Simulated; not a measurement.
# The complex Mg_Al-H in AlN (P6_3mc) at charge 0, part 2 of 2

Wanted: the geometry of Mg_Al-H at charge 0 in AlN (P6_3mc), and the states that it brings. We take a cell of 96 host atoms with 1 Mg put on a site of the host and 1 H added.

Plane-wave PAW DFT, r2SCAN; relaxation and single points of a defect supercell.

So far. Step 2 (Relaxing the atoms, r2SCAN): Neighbours of the added atoms: H97: N82 1.03, Al30 1.99, Al76 1.99 Å.

## Step 3: Single point on the relaxed structure

Level of this step: plane-wave PAW DFT, r2SCAN; single point of a neutral defect supercell on the structure relaxed with r2SCAN.

This run also reports how far each state near the gap is spread.

The input, q0.point/input.yaml:

```yaml
crystal:
  checkpoint: "../q0.relax_smeared.run"
  host: checkpoint
basis:
  ecutwfc: 500
  xc_grid: 2
hamiltonian:
  xc: r2scan
kpoints:
  mp_grid: { grid: [1, 1, 1] }
scf:
  occupations: { method: fermi_dirac, width: 0.01 }
  max_iter: 60
output:
  forces: true
  eigenvalues: true
  charged_corrections:
    epsilon: [4.5, 4.5, 4.73]
    static_epsilon: [8.21, 8.21, 9.77]
    defect_position: [0.5, 0.666667, 0.4395]
  eigenstates: { localisation: true }
  populations: true
  band_densities: [{ bands: [v1, v1] }, { bands: [c1, c1] }]
  write_density: true
  write_potential: true
  volumetric_format: npy
  elf: true
checkpoint:
  read: "../q0.relax_smeared.run"
  write: "../q0.point.run"
  compress: false
  write_wavefunctions: false
  write_every: 100000
```

Launch:

```console
$ dft run input.yaml --threads 4 --pin off --max-ram 7536MiB --backend cpu --events-out ev --progress --plain --runs-dir out
```

Numbers of over 12 decimals in the logs are rounded to 6 here.

Log:

```text
[...]
Warning: the atoms were moved onto the symmetric positions of the space group found under crystal.symmetry.tolerance 1.0e-5 (fractional; [...]
Warning: checkpoint.read: the run can stay near the saved state's solution: 72 site(s) moved relative to the saved geometry (max |Δs| = 4.235e-6 fractional); [...]
crystal.checkpoint: the structure is that of <dir>, a `relax` run, at its step 7: its result, under r2scan at a charge of 0 e; 97 atoms read, 0 with a starting moment; crystal.structure_sha256 for this input is
[...]
Crystal: 97 atoms, lattice volume = 998.726 Å³
Basis set: ecut = 500 eV, 25387 PW (Γ), exchange–correlation on 160×160×150 points (8 copies of the dense FFT grid, shifted against one another)
Bands: 293, of which v1, the nominal top of the filled ones, is band 196 counted from 1 (195 counted from 0)
Symmetry: 2 space group operations
[...]
k-points: 1
[...]
SCF iter   1: F=—  HF=-45966.385896 eV  |F-HF|=—  |Δ(HF+E_count)|=         —  Δρ=1.80e-6  dr2=1.57e-8  dr2_τ=5.90e-7  ethr=6.65e-8  ⟨swp⟩=13.0  Hψ=2728  notcnv=0  defer=1
eigensolver tolerance schedule: the retry pair's looser diagonalisation over-reported the residual by 16621.20 of it (diagonalisation noise at 0.55 of the residual, at the tolerance the schedule requests for it); [...]
[...]
SCF iter   2: F=—  HF=-45966.386151 eV  |F-HF|=—  |Δ(HF+E_count)|=   2.54e-4  Δρ=1.05e-6  dr2=6.98e-9  dr2_τ=4.15e-10  ethr=4.00e-12  ⟨swp⟩=21.0  Hψ=2589  notcnv=0
SCF iter   3: F=-45966.386151 eV  HF=-45966.386151 eV  |F-HF|=1.67e-10  |Δ(HF+E_count)|=   2.93e-9  Δρ=4.37e-7  dr2=1.50e-9  dr2_τ=1.68e-10  ethr=1.78e-12  ⟨swp⟩=5.0  Hψ=1377  notcnv=0
SCF 1 converged in 3 iterations: F = -45966.386151 eV  dr2 = 1.50e-9
[...]
SCF converged after 3 iterations
Free energy (F): -45966.386151 eV
[...]
Internal energy: -45966.386151 eV  (E = F + TS)
E sigma→0 (E₀):  -45966.386151 eV
Fermi energy:    9.432137 eV
[...]
--- Forces (eV/Å), atoms counted from 1 ---
  atom   1  Al    -0.00003005     0.00021428    -0.00014689
  atom   2  Al    -0.00002912    -0.00012085    -0.00001294
  [... 27 atoms left out ...]
  atom  30  Al     0.00077126    -0.00194998     0.00261746
  [... 2 atoms left out ...]
  atom  33  N     -0.00051877     0.00054789     0.00064109
  [... 39 atoms left out ...]
  atom  73  Al     0.00051337     0.00029639    -0.00251209
  [... 2 atoms left out ...]
  atom  76  Al    -0.00130311     0.00164292     0.00261746
  atom  77  Mg     0.00089892     0.00051899    -0.00010540
  [... 1 atom left out ...]
  atom  79  N      0.00021510    -0.00072322     0.00064109
  atom  80  N     -0.00024728    -0.00014277     0.00170644
  [... 1 atom left out ...]
  atom  82  N      0.00423474     0.00244493    -0.00054154
  [... 8 atoms left out ...]
  atom  91  N     -0.00065839    -0.00010317    -0.00068869
  [... 5 atoms left out ...]
  atom  97  H     -0.00554802    -0.00320315    -0.00155272
  max |Σ_I F_I| component: 8.76e-3 eV/Å
--- Band table (eV) ---
[...]
--- Löwdin populations: 97 sites ---
  site symbol       q [e]
     0     Al      1.8443
     1     Al      1.8445
  [... 27 atoms left out ...]
    29     Al      1.8521
  [... 2 atoms left out ...]
    32      N      6.0880
  [... 39 atoms left out ...]
    72     Al      1.8606
  [... 2 atoms left out ...]
    75     Al      1.8521
    76     Mg      8.3514
  [... 1 atom left out ...]
    78      N      6.0880
    79      N      6.0886
  [... 1 atom left out ...]
    81      N      6.0499
  [... 8 atoms left out ...]
    90      N      6.0841
  [... 5 atoms left out ...]
    96      H      0.7082
  spilling = 0.008790 (of n_electrons = 392.000000)
--- Band densities, each state counted as filled ---
  window                                       electrons  max residual (eV)  cut levels
  bands: [v1, v1]                               2.000000             1.6e-9           0
  bands: [c1, c1]                               2.000000             2.2e-5           0
```

Run time: 11 s. Hardware: 4 threads of Intel Xeon Platinum 8488C (Sapphire Rapids), shared host; peak memory 1.6 GiB.

In the SCF lines HF is the Harris–Foulkes energy and dr2 the Hartree energy of the density residual, in eV; the loop may stop once dr2 is under the threshold and the program's other checks hold. Hψ counts applications of the Hamiltonian.

From eigenstates.tsv, first k-point; energies on the run's zero. The participation number counts the atoms that a state is spread over, of 97; bands count from 0.

```csv
spin,band,energy (eV),occupation,participation,largest share on,share
both,190,6.447,2.00,37.9,N83,0.06
both,191,6.647,2.00,40.6,N83,0.07
both,192,6.694,2.00,23.9,N92,0.17
both,193,6.747,2.00,44.1,N92,0.07
both,194,6.883,2.00,11.7,N83,0.19
both,195,7.043,2.00,27.6,N92,0.13
both,196,11.822,0.00,95.3,H97,0.01
both,197,12.576,0.00,70.0,H97,0.06
both,198,12.660,0.00,88.7,Al30,0.02
both,199,12.859,0.00,79.5,H97,0.03
both,200,12.934,0.00,88.5,Al38,0.02
```

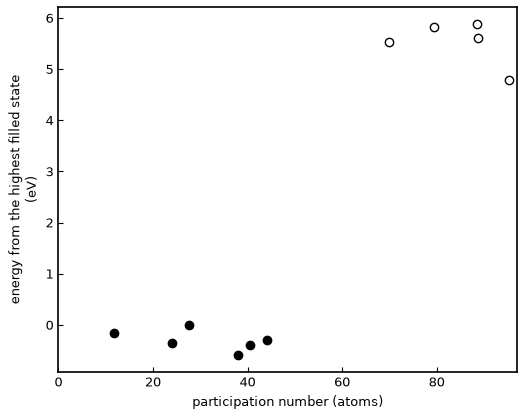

States next to the filling edge at the first k-point: energy against spread. Filled marks are occupied, open marks empty.

Under r2SCAN at the zone centre alone, the highest filled state is spread over 28 of 97 atoms, and the lowest empty one, 4.78 eV above it, is spread over 95 of 97 atoms.

Löwdin populations of the atoms near the centre, and their excess over far atoms of the same element, which can also hold differences between inequivalent host sites (the log counts sites from 0):

```csv
atom,distance from the centre (Å),electrons,excess
N82,0.26,6.050,-0.034
H97,1.29,0.708,-
Mg77,1.87,8.351,-
Al76,2.00,1.852,0.006
Al30,2.01,1.852,0.006
Al73,2.05,1.861,0.014
N79,3.08,6.088,0.004
N33,3.08,6.088,0.004
```

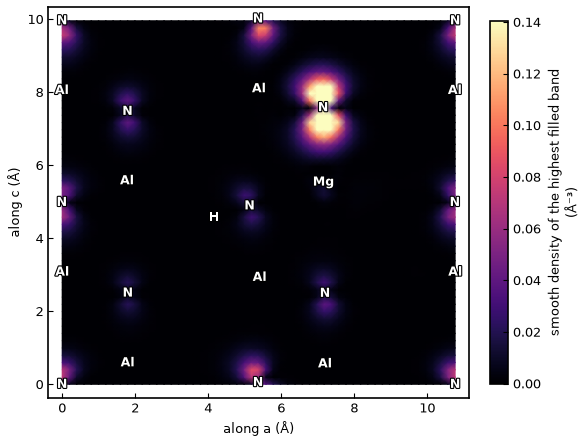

Smooth density of the highest filled band in the ac plane at fractional y = 0.667, through the centre, with atoms of Al and N and Mg and H within 0.45 Å of it.

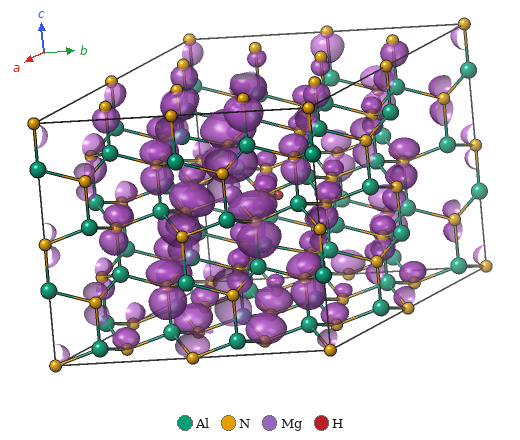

Surface of smooth density of the highest filled band = 0.0057 Å⁻³, which holds about 70 % of the integral of its size.

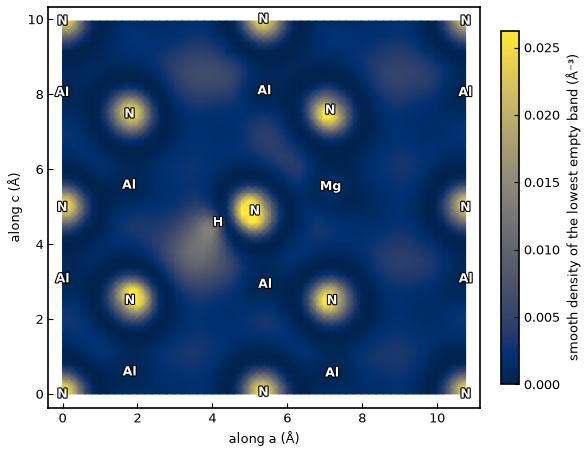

Smooth density of the lowest empty band in the ac plane at fractional y = 0.667, through the centre, with atoms of Al and N and Mg and H within 0.45 Å of it.

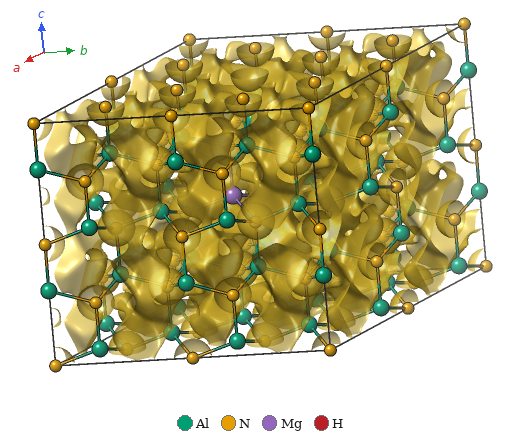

Surface of smooth density of the lowest empty band = 0.0019 Å⁻³, which holds about 70 % of the integral of its size.

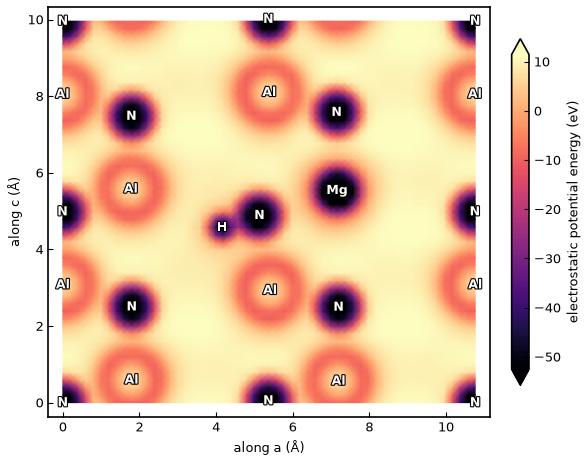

Electrostatic potential energy in the ac plane at fractional y = 0.667, through the centre, with atoms of Al and N and Mg and H within 0.45 Å of it. With pseudopotentials it is smooth inside the atoms' cores, unlike the true potential.

From the caveats of place-levels on the r2SCAN run of this state at the zone centre alone, each cut to its opening words:

- charge 0: its only k-point is the zone centre, where a defect's energies can be off by tenths of an eV or more
- charge 0: its displacements don't fall off away from the defect: farther atoms stand 0.012 Å off the host's places

## Step 4: Summary of results

| Property | Result |
| --- | --- |
| charge | 0 |
| total moment | none, the run has no spin polarisation |
| energy gained in the first finished relaxation of this state as set up | 4.24 eV, from the start as set up |
| largest displacement from the places given at the start | 0.26 Å |
| atoms nearest to the centre | N 0.26, H 1.29, Mg 1.87, Al 2.00, Al 2.01, Al 2.05 Å |
| highest filled state at the first k-point | spread over 28 of 97 atoms |
| lowest empty state at the first k-point | 4.78 eV above it, spread over 95 of 97 atoms |

In words: At charge 0 the cell relaxes by 4.24 eV from its start (a figure that depends in part on that start) in its first finished relaxation; after the last one (r2SCAN) atoms stand up to 0.26 Å from the places given at the start; at the first k-point the highest filled state is spread over 28 of 97 atoms and the lowest empty one lies 4.78 eV above it. place-levels (r2SCAN) holds charge 0 at 0 μB. The energy fell by 4.237 eV from the randomly displaced start; against the sites as typed, H97 ends farthest off, by 0.26 Å, once the mean shift is taken out. Limits: sampling at the zone centre alone can move energies of charged and open-shell states by tenths of an eV or more in cells of this size; r2SCAN makes the gap too small and tends to spread out bound carriers.

[Logs are printed without paths, hosts, clocks, repeated set-up lines and the standing remarks that a program may print on its own settings, such as how far it seeks lower states.]

[Hosts, paths, dates, database ids (printed as entryN), source tags and the programs' standing remarks are cut or masked in the printed files.]

[A defect's name tells the site on which it was built; relaxed atoms can leave that site.]

[For some hosts the program warned that the k-mesh of the response run may be too coarse for force constants and the static dielectric constant; such warnings are not shown here.]
